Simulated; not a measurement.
# Direct or indirect: Al2O3 (R-3c)

```
CELL_PARAMETERS angstrom
2.38025 1.37424 4.33187
-2.38025 1.37424 4.33187
0.00000 -2.74848 4.33187
ATOMIC_POSITIONS crystal
Al 0.85216 0.85216 0.85216
Al 0.64784 0.64784 0.64784
Al 0.14784 0.14784 0.14784
Al 0.35216 0.35216 0.35216
O 0.05668 0.75000 0.44332
O 0.75000 0.44332 0.05668
O 0.44332 0.05668 0.75000
O 0.94332 0.25000 0.55668
O 0.25000 0.55668 0.94332
O 0.55668 0.94332 0.25000
```

Method: PBE, independent particles, without spin-orbit coupling, line width 0.1 eV (Gaussian). The band structure gives a fundamental gap of 6.22 eV. The spectrum of vertical transitions near the edge:

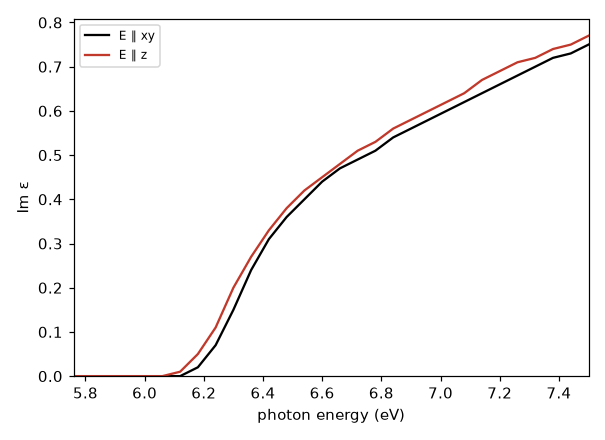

(1) Is the gap direct or indirect, and about where do vertical transitions set in?

## Answers

(1) Direct: the band path has its least direct gap at the fundamental one, 6.22 eV, and the curves rise from there. Lines are broadened by 0.1 eV, which spreads the edge.

Run times and hardware (PBE, Al2O3, 10 atoms, k-mesh 6×6×6, cutoff 420 eV), all on 8 threads of Arm Neoverse V2, shared host:

| run | dense mesh | wall time |
| --- | --- | --- |
| SCF and bands | – | 1.5 s |
| SCF and optical response | 6×6×6 | 9.3 s |

[Logs are printed without paths, hosts, clocks, repeated set-up lines and the standing remarks that a program may print on its own settings, such as how far it seeks lower states.]
